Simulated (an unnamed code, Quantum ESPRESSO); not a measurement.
# Quantum ESPRESSO and the unnamed code on the carriers of K2Se

Aim: do two plane-wave programs agree on the gap, masses and deformation potentials of K2Se?

Calculated with Quantum ESPRESSO 7.5 and the unnamed code; DFT LDA, scalar-relativistic, plane waves, GBRV ultrasoft pseudopotentials, in the first sound run; inputs show where later runs differ.

## (1) Set-up

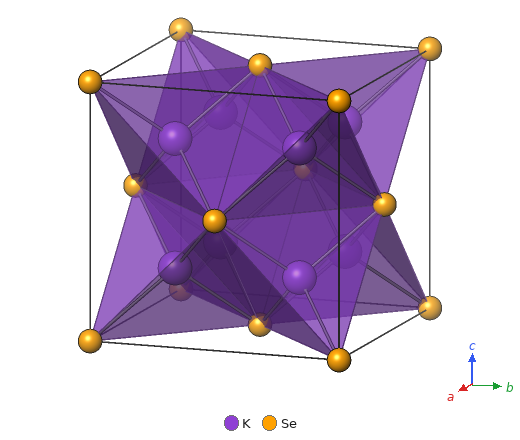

Start, viewed slightly off an axis; potassium purple, selenium orange. This picture shows the conventional cell, with its axes. Some periodic images of atoms are drawn too.

Structure file:

```cif
data_structure
_symmetry_space_group_name_H-M 'P 1'
_symmetry_Int_Tables_number 1
_cell_length_a 5.2374
_cell_length_b 5.2374
_cell_length_c 5.2374
_cell_angle_alpha 60.000
_cell_angle_beta 60.000
_cell_angle_gamma 60.000
_cell_volume 101.59
loop_
_atom_site_label
_atom_site_type_symbol
_atom_site_fract_x
_atom_site_fract_y
_atom_site_fract_z
_atom_site_occupancy
K1 K 0.25000 0.25000 0.25000 1
K2 K 0.75000 0.75000 0.75000 1
Se3 Se 0.00000 0.00000 0.00000 1
```

## (2) Ground state, Quantum ESPRESSO

The self-consistent density of the unstrained cell, on which its band runs build.

File scf.in:

```
 &control
    calculation='scf',
    prefix='x',
    outdir='./tmp',
    pseudo_dir='./pseudo',
    tprnfor=.true.,
    tstress=.true.,
 /
 &system
    ibrav=0,
    nat=3,
    ntyp=2,
    ecutwfc=40.0,
    ecutrho=240.0,
    occupations='fixed',
    nbnd=14,
 /
 &electrons
    conv_thr=1.0d-12,
    mixing_beta=0.7,
    electron_maxstep=100,
 /
ATOMIC_SPECIES
 K      39.0983  K.upf
 Se     78.9710  Se.upf
CELL_PARAMETERS angstrom
     0.000000000    3.703401391    3.703401391
     3.703401391    0.000000000    3.703401391
     3.703401391    3.703401391    0.000000000
ATOMIC_POSITIONS crystal
 K      0.250000000   0.250000000   0.250000000
 K      0.750000000   0.750000000   0.750000000
 Se     0.000000000   0.000000000   0.000000000
K_POINTS automatic
 6 6 6 0 0 0
```

On the command line:

```
> OMP_NUM_THREADS=1 mpirun -n 4 pw.x -nk 4 -in scf.in > scf.out
```

What it wrote:

```text
Program PWSCF v.7.5

     This program is part of the open-source Quantum ESPRESSO suite
     for quantum simulation of materials; please cite
         "P. Giannozzi et al., J. Phys.:Condens. Matter 21 395502 (2009);
         "P. Giannozzi et al., J. Phys.:Condens. Matter 29 465901 (2017);
         "P. Giannozzi et al., J. Chem. Phys. 152 154105 (2020);
     in publications or presentations arising from this work. More details at

     Message from routine setup:
     using ibrav=0 with symmetry is DISCOURAGED, use correct ibrav instead

     G-vector sticks info
     --------------------
     sticks:   dense  smooth     PW     G-vecs:    dense   smooth      PW
     Sum        1627    1069    313                43143    23409    3767

     Using Slab Decomposition

     bravais-lattice index     =            0
     lattice parameter (alat)  =       9.8973  a.u.
     unit-cell volume          =     685.5339 (a.u.)^3
     number of atoms/cell      =            3
     number of atomic types    =            2
     number of electrons       =        24.00
     number of Kohn-Sham states=           14
     kinetic-energy cutoff     =      40.0000  Ry
     charge density cutoff     =     240.0000  Ry
     scf convergence threshold =      1.0E-12
     mixing beta               =       0.7000
     number of iterations used =            8  plain     mixing
     Exchange-correlation= SLA  PZ   NOGX NOGC
                           (   1   1   0   0   0   0   0)

     celldm(1)=   9.897253  celldm(2)=   0.000000  celldm(3)=   0.000000
     celldm(4)=   0.000000  celldm(5)=   0.000000  celldm(6)=   0.000000

     crystal axes: (cart. coord. in units of alat)
               a(1) = (   0.000000   0.707107   0.707107 )
               a(2) = (   0.707107   0.000000   0.707107 )
               a(3) = (   0.707107   0.707107   0.000000 )

     reciprocal axes: (cart. coord. in units 2 pi/alat)
               b(1) = ( -0.707107  0.707107  0.707107 )
               b(2) = (  0.707107 -0.707107  0.707107 )
               b(3) = (  0.707107  0.707107 -0.707107 )

     PseudoPot. # 1 for K  read from file:
     ./pseudo/K.upf
     Pseudo is Ultrasoft + core correction, Zval =  9.0
     Using radial grid of  841 points,  6 beta functions with:
                l(1) =   0
                l(2) =   0
                l(3) =   1
                l(4) =   1
                l(5) =   2
                l(6) =   2
     Q(r) pseudized with  6 coefficients,  rinner =    1.500   1.500   1.500
                                                       1.500   1.500

     PseudoPot. # 2 for Se read from file:
     ./pseudo/Se.upf
     Pseudo is Ultrasoft + core correction, Zval =  6.0
     Using radial grid of  877 points,  6 beta functions with:
                l(1) =   0
                l(2) =   0
                l(3) =   1
                l(4) =   1
                l(5) =   2
                l(6) =   2
     Q(r) pseudized with  8 coefficients,  rinner =    1.300   1.300   1.300
                                                       1.300   1.300

     atomic species   valence    mass     pseudopotential
     K                 9.00    39.09830     K ( 1.00)
     Se                6.00    78.97100     Se( 1.00)

     48 Sym. Ops., with inversion, found

   Cartesian axes

     site n.     atom                  positions (alat units)
         1        K      tau(   1) = (   0.3535534   0.3535534   0.3535534  )
         2        K      tau(   2) = (   1.0606602   1.0606602   1.0606602  )
         3        Se     tau(   3) = (   0.0000000   0.0000000   0.0000000  )

     number of k points=    16
                       cart. coord. in units 2pi/alat
        k(    1) = (   0.0000000   0.0000000   0.0000000), wk =   0.0092593
        k(    2) = (   0.1178511   0.1178511  -0.1178511), wk =   0.0740741
        k(    3) = (   0.2357023   0.2357023  -0.2357023), wk =   0.0740741
        k(    4) = (  -0.3535534  -0.3535534   0.3535534), wk =   0.0370370
        k(    5) = (   0.2357023   0.0000000  -0.0000000), wk =   0.0555556
        k(    6) = (   0.3535534   0.1178511  -0.1178511), wk =   0.2222222
        k(    7) = (  -0.2357023  -0.4714045   0.4714045), wk =   0.2222222
        k(    8) = (  -0.1178511  -0.3535534   0.3535534), wk =   0.2222222
        k(    9) = (   0.0000000  -0.2357023   0.2357023), wk =   0.1111111
        k(   10) = (   0.4714045   0.0000000  -0.0000000), wk =   0.0555556
        k(   11) = (  -0.1178511  -0.5892557   0.5892557), wk =   0.2222222
        k(   12) = (  -0.0000000  -0.4714045   0.4714045), wk =   0.1111111
        k(   13) = (  -0.7071068   0.0000000   0.0000000), wk =   0.0277778
        k(   14) = (  -0.2357023  -0.4714045   0.7071068), wk =   0.2222222
        k(   15) = (  -0.1178511  -0.3535534   0.5892557), wk =   0.2222222
        k(   16) = (  -0.7071068   0.2357023   0.0000000), wk =   0.1111111

     Dense  grid:    43143 G-vectors     FFT dimensions: (  50,  50,  50)

     Smooth grid:    23409 G-vectors     FFT dimensions: (  40,  40,  40)

     Initial potential from superposition of free atoms

     starting charge      22.9944, renormalised to      24.0000
     Starting wfcs are   20 randomized atomic wfcs

     per-process dynamical memory:    59.3 Mb

     Self-consistent Calculation

     iteration #  1     ecut=    40.00 Ry     beta= 0.70
     Davidson diagonalization with overlap
     ethr =  1.00E-02,  avg # of iterations =  4.1

     total energy              =    -157.11004544 Ry
     estimated scf accuracy    <       0.48094459 Ry

     iteration #  2     ecut=    40.00 Ry     beta= 0.70
     Davidson diagonalization with overlap
     ethr =  2.00E-03,  avg # of iterations =  4.3

     total energy              =    -157.30737978 Ry
     estimated scf accuracy    <       0.24816871 Ry

     iteration #  3     ecut=    40.00 Ry     beta= 0.70
     Davidson diagonalization with overlap
     ethr =  1.03E-03,  avg # of iterations =  2.4

     total energy              =    -157.34880352 Ry
     estimated scf accuracy    <       0.00870586 Ry

     iteration #  4     ecut=    40.00 Ry     beta= 0.70
     Davidson diagonalization with overlap
     c_bands:  1 eigenvalues not converged
     c_bands:  1 eigenvalues not converged
     ethr =  3.63E-05,  avg # of iterations = 14.8

     total energy              =    -157.36062059 Ry
     estimated scf accuracy    <       0.00342008 Ry

     iteration #  5     ecut=    40.00 Ry     beta= 0.70
     Davidson diagonalization with overlap
     ethr =  1.43E-05,  avg # of iterations =  4.6

     total energy              =    -157.36204548 Ry
     estimated scf accuracy    <       0.00127522 Ry

     iteration #  6     ecut=    40.00 Ry     beta= 0.70
     Davidson diagonalization with overlap
     ethr =  5.31E-06,  avg # of iterations =  2.4

     total energy              =    -157.36207477 Ry
     estimated scf accuracy    <       0.00021093 Ry

     iteration #  7     ecut=    40.00 Ry     beta= 0.70
     Davidson diagonalization with overlap
     ethr =  8.79E-07,  avg # of iterations =  5.2

     total energy              =    -157.36222806 Ry
     estimated scf accuracy    <       0.00010587 Ry

     iteration #  8     ecut=    40.00 Ry     beta= 0.70
     Davidson diagonalization with overlap
     ethr =  4.41E-07,  avg # of iterations =  2.3

     total energy              =    -157.36224210 Ry
     estimated scf accuracy    <       0.00000972 Ry

     iteration #  9     ecut=    40.00 Ry     beta= 0.70
     Davidson diagonalization with overlap
     ethr =  4.05E-08,  avg # of iterations =  9.9

     total energy              =    -157.36225679 Ry
     estimated scf accuracy    <       0.00000046 Ry

     iteration # 10     ecut=    40.00 Ry     beta= 0.70
     Davidson diagonalization with overlap
     ethr =  1.91E-09,  avg # of iterations = 12.8

     total energy              =    -157.36225876 Ry
     estimated scf accuracy    <       0.00000077 Ry

     iteration # 11     ecut=    40.00 Ry     beta= 0.70
     Davidson diagonalization with overlap
     ethr =  1.91E-09,  avg # of iterations =  2.0

     total energy              =    -157.36225793 Ry
     estimated scf accuracy    <       0.00000121 Ry

     iteration # 12     ecut=    40.00 Ry     beta= 0.70
     Davidson diagonalization with overlap
     ethr =  1.91E-09,  avg # of iterations =  5.0

     total energy              =    -157.36225848 Ry
     estimated scf accuracy    <       0.00000085 Ry

     iteration # 13     ecut=    40.00 Ry     beta= 0.70
     Davidson diagonalization with overlap
     ethr =  1.91E-09,  avg # of iterations =  2.0

     total energy              =    -157.36225833 Ry
     estimated scf accuracy    <       0.00000035 Ry

     iteration # 14     ecut=    40.00 Ry     beta= 0.70
     Davidson diagonalization with overlap
     ethr =  1.47E-09,  avg # of iterations =  4.1

     total energy              =    -157.36225843 Ry
     estimated scf accuracy    <          1.7E-09 Ry

     iteration # 15     ecut=    40.00 Ry     beta= 0.70
     Davidson diagonalization with overlap
     c_bands:  2 eigenvalues not converged
     c_bands:  2 eigenvalues not converged
     c_bands:  1 eigenvalues not converged
     ethr =  7.04E-12,  avg # of iterations = 22.4

     total energy              =    -157.36225845 Ry
     estimated scf accuracy    <          1.6E-09 Ry

     iteration # 16     ecut=    40.00 Ry     beta= 0.70
     Davidson diagonalization with overlap
     ethr =  6.74E-12,  avg # of iterations =  5.3

     total energy              =    -157.36225845 Ry
     estimated scf accuracy    <          4.3E-09 Ry

     iteration # 17     ecut=    40.00 Ry     beta= 0.70
     Davidson diagonalization with overlap
     ethr =  6.74E-12,  avg # of iterations =  1.0

     total energy              =    -157.36225845 Ry
     estimated scf accuracy    <          3.7E-09 Ry

     iteration # 18     ecut=    40.00 Ry     beta= 0.70
     Davidson diagonalization with overlap
     ethr =  6.74E-12,  avg # of iterations =  4.1

     total energy              =    -157.36225845 Ry
     estimated scf accuracy    <          1.1E-12 Ry

     iteration # 19     ecut=    40.00 Ry     beta= 0.70
     Davidson diagonalization with overlap
     c_bands:  1 eigenvalues not converged
     ethr =  1.00E-13,  avg # of iterations = 17.9

     End of self-consistent calculation

          k = 0.0000 0.0000 0.0000 (  2891 PWs)   bands (ev):

   -26.0806 -25.9902  -9.8866  -9.8866  -9.8866  -9.6293  -9.6293  -9.6293
    -7.4448   2.4954   2.4954   2.4954   4.8546   7.8964

          k = 0.1179 0.1179-0.1179 (  2911 PWs)   bands (ev):

   -26.0742 -25.9960  -9.8833  -9.8720  -9.8720  -9.6917  -9.6494  -9.6494
    -7.3675   2.2662   2.5360   2.5360   5.4859   7.9361

          k = 0.2357 0.2357-0.2357 (  2929 PWs)   bands (ev):

   -26.0571 -26.0119  -9.9022  -9.8300  -9.8300  -9.7768  -9.7016  -9.7016
    -7.2283   2.0270   2.6183   2.6183   6.5758   8.0974

          k =-0.3536-0.3536 0.3536 (  2914 PWs)   bands (ev):

   -26.0342 -26.0341  -9.9336  -9.7911  -9.7754  -9.7754  -9.7609  -9.7609
    -7.1649   1.9667   2.6599   2.6599   7.4132   7.4420

          k = 0.2357 0.0000-0.0000 (  2910 PWs)   bands (ev):

   -26.0726 -25.9974  -9.9050  -9.9050  -9.8060  -9.7812  -9.6190  -9.6190
    -7.3453   2.1850   2.5607   2.5607   5.6776   7.6613

          k = 0.3536 0.1179-0.1179 (  2933 PWs)   bands (ev):

   -26.0605 -26.0084  -9.9463  -9.9027  -9.8786  -9.7312  -9.6424  -9.6306
    -7.2341   2.0224   2.5868   2.6330   6.4632   7.5883

          k =-0.2357-0.4714 0.4714 (  2937 PWs)   bands (ev):

   -26.0415 -26.0265 -10.0198  -9.8801  -9.8626  -9.7026  -9.6767  -9.6616
    -7.1519   2.0342   2.5361   2.6810   6.7684   7.8099

          k =-0.1179-0.3536 0.3536 (  2922 PWs)   bands (ev):

   -26.0472 -26.0211 -10.0080  -9.8598  -9.7929  -9.7670  -9.7432  -9.6164
    -7.1708   2.0678   2.5161   2.6561   6.8090   7.7728

          k = 0.0000-0.2357 0.2357 (  2918 PWs)   bands (ev):

   -26.0648 -26.0046  -9.9411  -9.8307  -9.8139  -9.7901  -9.7135  -9.6089
    -7.2749   2.1155   2.5538   2.5834   6.2201   7.8875

          k = 0.4714 0.0000-0.0000 (  2918 PWs)   bands (ev):

   -26.0566 -26.0115 -10.0488  -9.9409  -9.9409  -9.6396  -9.5982  -9.5982
    -7.1801   1.8799   2.6856   2.6856   6.2920   7.9903

          k =-0.1179-0.5893 0.5893 (  2927 PWs)   bands (ev):

   -26.0467 -26.0207 -10.1266  -9.9410  -9.9329  -9.6184  -9.6115  -9.5819
    -7.1243   1.9261   2.6102   2.7234   6.1451   7.9276

          k =-0.0000-0.4714 0.4714 (  2936 PWs)   bands (ev):

   -26.0338 -26.0337 -10.1105  -9.9154  -9.8787  -9.6818  -9.6641  -9.5717
    -7.1207   2.1924   2.3306   2.7086   6.3598   7.9847

          k =-0.7071 0.0000 0.0000 (  2954 PWs)   bands (ev):

   -26.0486 -26.0186 -10.1695  -9.9597  -9.9597  -9.5880  -9.5880  -9.5546
    -7.1096   1.8089   2.7446   2.7446   5.9177   7.6571

          k =-0.2357-0.4714 0.7071 (  2938 PWs)   bands (ev):

   -26.0490 -26.0190 -10.0557  -9.9411  -9.8543  -9.7022  -9.6506  -9.5894
    -7.1571   2.0308   2.5203   2.6809   6.4746   8.0372

          k =-0.1179-0.3536 0.5893 (  2944 PWs)   bands (ev):

   -26.0338 -26.0338 -10.1048  -9.9598  -9.7827  -9.7791  -9.6007  -9.5959
    -7.1207   2.1777   2.3465   2.7083   6.3592   8.1806

          k =-0.7071 0.2357 0.0000 (  2934 PWs)   bands (ev):

   -26.0411 -26.0261 -10.1506  -9.9806  -9.8693  -9.6843  -9.5798  -9.5622
    -7.1068   2.0283   2.4927   2.7287   6.0894   7.9699

     highest occupied, lowest unoccupied level (ev):     2.7446    4.8546

!    total energy              =    -157.36225845 Ry
     estimated scf accuracy    <          4.6E-13 Ry

     The total energy is the sum of the following terms:
     one-electron contribution =     -53.34740880 Ry
     hartree contribution      =      33.04160140 Ry
     xc contribution           =     -47.21055714 Ry
     ewald contribution        =     -89.84589390 Ry

     convergence has been achieved in  19 iterations

     Forces acting on atoms (cartesian axes, Ry/au):

     atom    1 type  1   force =     0.00000000    0.00000000    0.00000000
     atom    2 type  1   force =    -0.00000000   -0.00000000    0.00000000
     atom    3 type  2   force =    -0.00000000   -0.00000000    0.00000000

     Total force =     0.000000     Total SCF correction =     0.000000

     Computing stress (Cartesian axis) and pressure

          total   stress  (Ry/bohr**3)                   (kbar)     P=       -4.02
  -0.00002733   0.00000000   0.00000000           -4.02        0.00        0.00
   0.00000000  -0.00002733   0.00000000            0.00       -4.02        0.00
   0.00000000   0.00000000  -0.00002733            0.00        0.00       -4.02

     Writing all to output data dir ./tmp/x.save/ :
     XML data file, charge density, pseudopotentials, collected wavefunctions

   JOB DONE.
```

It took 13 s on 4 MPI ranks of Arm Neoverse V2, shared host; peak memory 0.1 GiB; 51 s of CPU time.

Numbers from this step:

* free energy: -2141.0226 eV
* energy per atom: -713.6742 eV
* volume per atom: 33.86 Å³
* pressure: -0.4020 GPa
* gap on the ground-state mesh: 2.110 eV

At this level the gap is 2.11 eV on the k-mesh of the self-consistent run, which can miss the band edges.

(Continued in part 2 of 4.)

[Launcher and loader lines and one remark on files are left out of these logs.]

[Logs are printed without paths, hosts, clocks, repeated set-up lines and the standing remarks that a program may print on its own settings, such as how far it seeks lower states.]

[Hosts, paths, dates, database ids (printed as entryN), source tags and the programs' standing remarks are cut or masked in the printed files.]
